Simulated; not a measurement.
## Where V_N (site 2) puts its levels in the gap of Th3N4 (R-3m)

Charge states of V_N (site 2) in Th3N4 (R-3m), set against the band edges. Model: a cell of 42 host atoms with 1 N taken out.

Method: place-levels on r2SCAN runs: charge-transition levels and formation energies with image-charge correction and potential alignment at the atomic sites.

## 1. Starting point

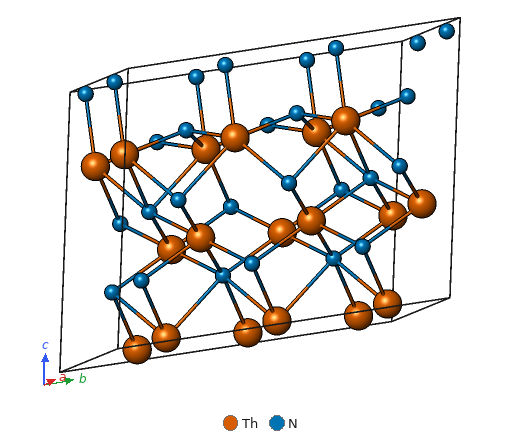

The starting structure, seen slightly off an axis (thorium orange, nitrogen blue). Bonds to atoms that aren't drawn are left out. Some periodic images of atoms are drawn too.

The cell holds 41 atoms: 18 Th and 23 N. Its edges and angles: a = 7.747 Å, b = 11.620 Å, c = 9.424 Å, α = 78.1°, β = 78.1°, γ = 60.0°. It derives from Th3N4 (space group R-3m). Nearest the centre at fractional (0.812, 0.541, 0.131): Th35 at 2.54 Å, Th8 at 2.54 Å, Th15 at 2.54 Å, Th31 at 2.91 Å, Th37 at 2.91 Å, Th10 at 2.91 Å, N34 at 3.28 Å, N41 at 3.28 Å.

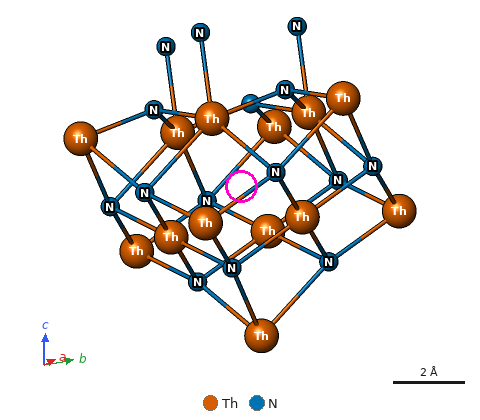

The atoms within 5 Å of the centre. A ring marks the centre wherever it is empty.

Coordinates:

```xyz
41
Lattice="-3.8735 6.7091 0.0000 -11.6204 0.0000 0.0000 -1.9367 1.1182 9.1548" Properties=species:S:1:pos:R:3 pbc="T T T"
Th    0.0000    0.0000    0.0000
Th   -5.8102    3.3545    6.0933
Th   -1.9367    1.1182    3.0615
N    -5.8102    3.3545    3.6387
N    -1.9367    1.1182    5.5161
N    -3.8735    2.2364    1.1988
N    -3.8735    2.2364    7.9560
Th   -3.8735    0.0000    0.0000
Th   -9.6837    3.3545    6.0933
Th   -5.8102    1.1182    3.0615
N    -9.6837    3.3545    3.6387
N    -5.8102    1.1182    5.5161
N    -7.7469    2.2364    1.1988
N    -7.7469    2.2364    7.9560
Th   -7.7469    0.0000    0.0000
Th  -13.5572    3.3545    6.0933
Th   -9.6837    1.1182    3.0615
N   -13.5572    3.3545    3.6387
N    -9.6837    1.1182    5.5161
N   -11.6204    2.2364    1.1988
N   -11.6204    2.2364    7.9560
Th   -1.9367    3.3545    0.0000
Th   -7.7469    6.7091    6.0933
Th   -3.8735    4.4727    3.0615
N    -7.7469    6.7091    3.6387
N    -3.8735    4.4727    5.5161
N    -5.8102    5.5909    1.1988
N    -5.8102    5.5909    7.9560
Th   -5.8102    3.3545    0.0000
Th  -11.6204    6.7091    6.0933
Th   -7.7469    4.4727    3.0615
N   -11.6204    6.7091    3.6387
N    -7.7469    4.4727    5.5161
N    -9.6837    5.5909    7.9560
Th   -9.6837    3.3545    0.0000
Th  -15.4939    6.7091    6.0933
Th  -11.6204    4.4727    3.0615
N   -15.4939    6.7091    3.6387
N   -11.6204    4.4727    5.5161
N   -13.5572    5.5909    1.1988
N   -13.5572    5.5909    7.9560
```

Screening for the image-charge correction: ε∞ = (9.31, 9.31, 9.00), ε0 = (46.99, 46.99, 51.76), from a response run on this crystal (DFPT, PBEsol) at that run's own cell.

The cell's shortest repeat is 7.7 Å.

## 2. The runs of each charge state

A transition level is the Fermi level at which two charge states cost the same, so each charge needs its own total energy, at its own relaxed structure.

Each atom starts 0.05 Å or so off its site in a random direction. Forces are taken at one point at (¼, ¼, ¼). The cell holds 1 electron fewer than the neutral one, with a uniform background that keeps it neutral on the whole.

The sampling was tested on the host first: at the k-points planned (1x1x1 shifted 0.25 0.25 0.25) its energy lies -0.003 eV an atom from the dense-mesh value, under the bound of 0.02 eV set for this test; that bounds the host's error, not the defect's.

One state's input; the others differ in charge, spin, start and seed, and in occupations where the table says so.

File qp1.relax/input.yaml:

```yaml
crystal:
  lattice:
    - [-3.87347498, 6.70905547, -1.0e-08]
    - [-11.62042495, 0.0, 0.0]
    - [-1.93673749, 1.11817593, 9.15480275]
  atoms:
    - { symbol: Th, position: [0.0, 0.0, 0.0] }
    - { symbol: Th, position: [0.38906897, 0.25937932, 0.66558616] }
    - { symbol: Th, position: [0.11093103, 0.07395402, 0.33441384] }
    - { symbol: "N", position: [0.43375619, 0.2891708, 0.39746284] }
    - { symbol: "N", position: [0.06624381, 0.04416254, 0.60253716] }
    - { symbol: "N", position: [0.31150809, 0.20767206, 0.13095148] }
    - { symbol: "N", position: [0.18849191, 0.12566128, 0.86904852] }
    - { symbol: Th, position: [0.0, 0.33333333, 0.0] }
    - { symbol: Th, position: [0.38906897, 0.59271265, 0.66558616] }
    - { symbol: Th, position: [0.11093103, 0.40728735, 0.33441384] }
    - { symbol: "N", position: [0.43375619, 0.62250413, 0.39746284] }
    - { symbol: "N", position: [0.06624381, 0.37749587, 0.60253716] }
    - { symbol: "N", position: [0.31150809, 0.54100539, 0.13095148] }
    - { symbol: "N", position: [0.18849191, 0.45899461, 0.86904852] }
    - { symbol: Th, position: [0.0, 0.66666667, 0.0] }
    - { symbol: Th, position: [0.38906897, 0.92604598, 0.66558616] }
    - { symbol: Th, position: [0.11093103, 0.74062068, 0.33441384] }
    - { symbol: "N", position: [0.43375619, 0.95583746, 0.39746284] }
    - { symbol: "N", position: [0.06624381, 0.7108292, 0.60253716] }
    - { symbol: "N", position: [0.31150809, 0.87433872, 0.13095148] }
    - { symbol: "N", position: [0.18849191, 0.79232794, 0.86904852] }
    - { symbol: Th, position: [0.5, 0.0, 0.0] }
    - { symbol: Th, position: [0.88906897, 0.25937932, 0.66558616] }
    - { symbol: Th, position: [0.61093103, 0.07395402, 0.33441384] }
    - { symbol: "N", position: [0.93375619, 0.2891708, 0.39746284] }
    - { symbol: "N", position: [0.56624381, 0.04416254, 0.60253716] }
    - { symbol: "N", position: [0.81150809, 0.20767206, 0.13095148] }
    - { symbol: "N", position: [0.68849191, 0.12566128, 0.86904852] }
    - { symbol: Th, position: [0.5, 0.33333333, 0.0] }
    - { symbol: Th, position: [0.88906897, 0.59271265, 0.66558616] }
    - { symbol: Th, position: [0.61093103, 0.40728735, 0.33441384] }
    - { symbol: "N", position: [0.93375619, 0.62250413, 0.39746284] }
    - { symbol: "N", position: [0.56624381, 0.37749587, 0.60253716] }
    - { symbol: "N", position: [0.68849191, 0.45899461, 0.86904852] }
    - { symbol: Th, position: [0.5, 0.66666667, 0.0] }
    - { symbol: Th, position: [0.88906897, 0.92604598, 0.66558616] }
    - { symbol: Th, position: [0.61093103, 0.74062068, 0.33441384] }
    - { symbol: "N", position: [0.93375619, 0.95583746, 0.39746284] }
    - { symbol: "N", position: [0.56624381, 0.7108292, 0.60253716] }
    - { symbol: "N", position: [0.81150809, 0.87433872, 0.13095148] }
    - { symbol: "N", position: [0.68849191, 0.79232794, 0.86904852] }
  host:
    repeats: [2, 3, 1]
    atoms:
      - { symbol: Th, position: [0.0, 0.0, 0.0] }
      - { symbol: Th, position: [0.77813795, 0.77813795, 0.66558616] }
      - { symbol: Th, position: [0.22186205, 0.22186205, 0.33441384] }
      - { symbol: "N", position: [0.86751239, 0.86751239, 0.39746284] }
      - { symbol: "N", position: [0.13248761, 0.13248761, 0.60253716] }
      - { symbol: "N", position: [0.62301617, 0.62301617, 0.13095148] }
      - { symbol: "N", position: [0.37698383, 0.37698383, 0.86904852] }
total_charge: 1
basis:
  ecutwfc: 500
  xc_grid: 2
hamiltonian:
  xc: r2scan
kpoints:
  mp_grid: { grid: [1, 1, 1], shift: [0.25, 0.25, 0.25] }
scf:
  occupations: { method: fixed }
  max_iter: 60
output:
  forces: true
  charged_corrections:
    epsilon: [9.31, 9.31, 9.0]
    static_epsilon: [46.99, 46.99, 51.76]
    defect_position: [0.811508, 0.541005, 0.130951]
relax:
  f_tol: 0.02
  max_steps: 80
  random_displacement: { amplitude: 0.05, seed: 8814 }
checkpoint:
  write: "../qp1.relax.run"
  compress: false
  write_wavefunctions: true
  write_every: 100000
```

Command:

```sh
> dft run input.yaml --threads 4 --pin off --max-ram 7536MiB --backend cpu --events-out ev --progress --plain --runs-dir out
```

The run of this state that the levels use, under r2SCAN:

File qp1.point/input.yaml:

```yaml
crystal:
  checkpoint: "../qp1.relax.run"
  host: checkpoint
total_charge: 1
basis:
  ecutwfc: 500
  xc_grid: 2
hamiltonian:
  xc: r2scan
kpoints:
  mp_grid: { grid: [1, 1, 1], shift: [0.25, 0.25, 0.25] }
scf:
  occupations: { method: fixed }
  max_iter: 60
output:
  forces: true
  eigenvalues: true
  charged_corrections:
    epsilon: [9.31, 9.31, 9.0]
    static_epsilon: [46.99, 46.99, 51.76]
    defect_position: [0.811508, 0.541005, 0.130951]
  eigenstates: { localisation: true }
  populations: true
  band_densities: [{ bands: [v1, v1] }, { bands: [c1, c1] }]
  write_density: true
  write_potential: true
  volumetric_format: npy
checkpoint:
  read: "../qp1.relax.run"
  write: "../qp1.point.run"
  compress: false
  write_wavefunctions: false
  write_every: 100000
```

Relaxations under r2SCAN at one point at (¼, ¼, ¼); times on 4 threads of Arm Neoverse V2, shared host:

| charge | moment (μB) | occupations | outcome | steps | largest displacement against the far atoms (Å) | time |
| --- | --- | --- | --- | --- | --- | --- |
| 0 | 1 | fixed | converged | 10 | 0.17 | 5.1 min |
| +1 | 0 | fixed | converged | 9 | 0.13 | 94 s |
| +2 | 1 | fixed | converged | 6 | 0.16 | 2.5 min |
| +3 | 0 | fixed | converged | 7 | 0.19 | 86 s |
| +3 | 2 | fixed | converged | 9 | 0.16 | 3.5 min |

Single points under r2SCAN at one point at (¼, ¼, ¼); times on 4 threads of Arm Neoverse V2, shared host:

| charge | moment (μB) | occupations | outcome | time |
| --- | --- | --- | --- | --- |
| 0 | 1 | fixed | converged | 32 s |
| +1 | 0 | fixed | converged | 11 s |
| +2 | 1 | fixed | converged | 33 s |
| +3 | 0 | fixed | converged | 11 s |
| +3 | 2 | fixed | converged | 31 s |

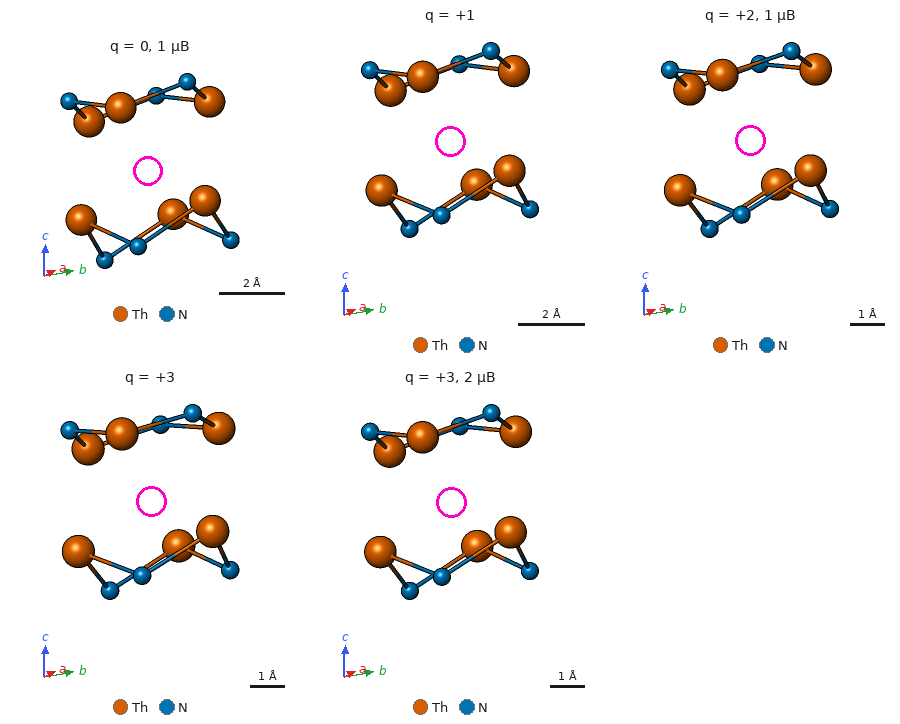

The structures near the centre after relaxation with r2SCAN, by charge. A ring marks the centre wherever it is empty.

Distances (Å) from the ideal centre to the nearest atoms after relaxation with r2SCAN:

| charge | moment (μB) | 1. | 2. | 3. | 4. | 5. | 6. |
| --- | --- | --- | --- | --- | --- | --- | --- |
| 0 | 1 | Th 2.62 | Th 2.63 | Th 2.65 | Th 2.93 | Th 2.96 | Th 2.97 |
| +1 | 0 | Th 2.64 | Th 2.65 | Th 2.66 | Th 2.94 | Th 2.96 | Th 2.96 |
| +2 | 1 | Th 2.67 | Th 2.67 | Th 2.69 | Th 2.96 | Th 2.97 | Th 2.98 |
| +3 | 0 | Th 2.67 | Th 2.69 | Th 2.71 | Th 3.00 | Th 3.01 | Th 3.02 |
| +3 | 2 | Th 2.65 | Th 2.66 | Th 2.69 | Th 2.97 | Th 2.98 | Th 2.98 |

## 3. Levels against the band edges, r2SCAN

A charged cell interacts with its images and the background, and its potential has another zero than the host's. place-levels removes the first by a point-charge model, screened by the static dielectric constant since the ions have relaxed around the charge, and the second by comparing potentials at atoms far from the defect.

The host is a run of the defect-free crystal in the same cutoffs, grids and k-points, so that basis and sampling errors cancel in part in the differences. The host is run in a cell of 7 atoms on a matching mesh. Its band edges are searched through the zone by a band path, so the gap is smaller than, or equal to, that on the mesh. Chemical potentials are energies per atom of N (N2 molecule), run with the same functional and cutoff.

File levels.point.yaml:

```yaml
host:
  run: host.point.run
states: [q0_M1.point.run, qp1.point.run, qp2_M1.point.run, qp3.point.run, qp3_M2.point.run]
geometry_from:
  q0_M1.point.run: q0_M1.relax.run
  qp1.point.run: qp1.relax.run
  qp2_M1.point.run: qp2_M1.relax.run
  qp3.point.run: qp3.relax.run
  qp3_M2.point.run: qp3_M2.relax.run
  host.point.run: host.relax.run
chemical_potentials:
  "N":
    energy: -384.812052
    dataset: "<sha256 of the dataset>"
epsilon: [9.31, 9.31, 9.0]
static_epsilon: [46.99, 46.99, 51.76]
vertical:
  - { from: qp1.point.run, to: qp1.point_neutral.run }
  - { from: qp2_M1.point.run, to: qp2_M1.point_neutral.run }
  - { from: qp3.point.run, to: qp3.point_neutral.run }
  - { from: qp3_M2.point.run, to: qp3_M2.point_neutral.run }
```

Command:

```sh
> dft place-levels levels.point.yaml -- --threads 4 --pin off --max-ram 7536MiB
```

What it wrote:

```text
[... repeated set-up lines and file paths are left out, and long positions are rounded to six places ...]
(+3/+2) 0.143 eV above the valence edge, 1.635 eV under the conduction edge
(+2/+1) 1.027 eV above the valence edge, 0.751 eV under the conduction edge
(+1/0) 1.820 eV above the valence edge, in the conduction band
formation energy of charge +3: +1.255 eV with the Fermi level at the valence edge
formation energy of charge +2: +1.399 eV with the Fermi level at the valence edge
formation energy of charge +1: +2.426 eV with the Fermi level at the valence edge
formation energy of charge 0: +4.246 eV with the Fermi level at the valence edge
vertical +1 to 0: no energy, since no alignment is typed
  the change from vertical[0].from (qp1.point.run) to vertical[0].to (qp1.point_neutral.run): by its potential at epsilon [9.31, 9.31, 9] it stands at 0.645 0.526 0.012, with an rms radius of about 4.4 Å (2.1 3.2 2.1 Å across the planes of the cell's [...]
vertical +2 to 0: no energy, since no alignment is typed
  the change from vertical[1].from (qp2_M1.point.run) to vertical[1].to (qp2_M1.point_neutral.run): by its potential at epsilon [9.31, 9.31, 9] it stands at 0.784 0.516 0.099, with an rms radius of about 3.3 Å (1.6 2.3 1.7 Å across the planes of the cell's [...]
vertical +3 to 0: no energy, since no alignment is typed
  the change from vertical[2].from (qp3.point.run) to vertical[2].to (qp3.point_neutral.run): by its potential at epsilon [9.31, 9.31, 9] it stands at 0.799 0.523 0.116, with an rms radius of about 3.0 Å (1.4 2.1 1.6 Å across the planes of the cell's [...]
vertical +3 to 0: no energy, since no alignment is typed
  the change from vertical[3].from (qp3_M2.point.run) to vertical[3].to (qp3_M2.point_neutral.run): by its potential at epsilon [9.31, 9.31, 9] it stands at 0.790 0.521 0.204, with an rms radius of about 4.2 Å (1.8 2.7 2.6 Å across the planes of the cell's [...]
  edges by r2scan, gap 1.778 eV; the host is sampled to repeats of 10.25 Å
  the defect's cells are sampled to repeats of 10.25 Å, like sampling
  charge +3: -247370.0173 eV with its correction of -0.008 eV, at epsilon [46.99, 46.99, 51.76], aligned at sites: -0.1420 eV, mean over 29 atomic sites at or beyond 3.87 Å from the host's site at [0.8109, 0.5414, 0.1309] by the defect at [0.8115, 0.5410, [...]
  charge +2: -247356.1409 eV with its correction of -0.085 eV, at epsilon [46.99, 46.99, 51.76], aligned at sites: -0.1354 eV, mean over 29 atomic sites at or beyond 3.87 Å from the host's site at [0.8109, 0.5414, 0.1309] by the defect at [0.8115, 0.5410, [...]
  charge +1: -247341.3806 eV with its correction of -0.095 eV, at epsilon [46.99, 46.99, 51.76], aligned at sites: -0.1412 eV, mean over 29 atomic sites at or beyond 3.87 Å from the host's site at [0.8109, 0.5414, 0.1309] by the defect at [0.8115, 0.5410, [...]
  charge 0: +0.000 eV for its dipole among its images, +0.000 omitted
  charge +3: states[4] (qp3_M2.point.run) stands 0.250 eV higher, with a moment of 2.00 μB against 0.00
  of states[3] (qp3.point.run): it parts from the run at its places by a charge that spreads by about 1.4 Å along one vector (1.2 Å or more is wide), by its potential at epsilon [9.31, 9.31, 9], taken for that of held ions (one typed too small widens it), [...]
  of states[2] (qp2_M1.point.run): it parts from the run at its places by a charge that spreads by about 1.6 Å along one vector (1.2 Å or more is wide), by its potential at epsilon [9.31, 9.31, 9], taken for that of held ions (one typed too small widens it), [...]
  of states[1] (qp1.point.run): it parts from the run at its places by a charge that spreads by about 3.2 Å along one vector (1.7 Å or more is wide), by its potential at epsilon [9.31, 9.31, 9], taken for that of held ions (one typed too small widens it), [...]
  of states[0] (q0_M1.point.run): stability_check_not_made
  of states[4] (qp3_M2.point.run): it parts from the run at its places by a charge that spreads by about 2.6 Å along one vector (1.6 Å or more is wide), by its potential at epsilon [9.31, 9.31, 9], taken for that of held ions (one typed too small widens it), [...]
  of vertical[0].from (qp1.point.run): its displacements don't fall off away from the defect: farther atoms stand 0.022 Å off the host's places. [...]
  of vertical[0].to (qp1.point_neutral.run): its displacements don't fall off away from the defect: farther atoms stand 0.022 Å off the host's places. [...]
  of vertical[1].from (qp2_M1.point.run): its displacements don't fall off away from the defect: farther atoms stand 0.037 Å off the host's places. [...]
  of vertical[1].to (qp2_M1.point_neutral.run): its displacements don't fall off away from the defect: farther atoms stand 0.037 Å off the host's places. [...]
  of vertical[2].from (qp3.point.run): its displacements don't fall off away from the defect: farther atoms stand 0.066 Å off the host's places. [...]
  of vertical[2].to (qp3.point_neutral.run): its displacements don't fall off away from the defect: farther atoms stand 0.066 Å off the host's places. [...]
  of vertical[3].from (qp3_M2.point.run): its displacements don't fall off away from the defect: farther atoms stand 0.036 Å off the host's places. [...]
  of vertical[3].to (qp3_M2.point_neutral.run): its displacements don't fall off away from the defect: farther atoms stand 0.036 Å off the host's places. [...]
```

It took 0.39 s on 4 threads of Arm Neoverse V2, shared host.

(Continued in part 2 of 2.)

[Logs are printed without paths, hosts, clocks, repeated set-up lines and the standing remarks that a program may print on its own settings, such as how far it seeks lower states.]

[Hosts, paths, dates, database ids (printed as entryN), source tags and the programs' standing remarks are cut or masked in the printed files.]

[Where a table of states has a column of steps, it counts the stored structures, which are thinned; the runs took as many ionic steps or more.]

[A defect's name tells the site on which it was built; relaxed atoms can leave that site.]

[For some hosts the program warned that the k-mesh of the response run may be too coarse for force constants and the static dielectric constant; such warnings are not shown here.]
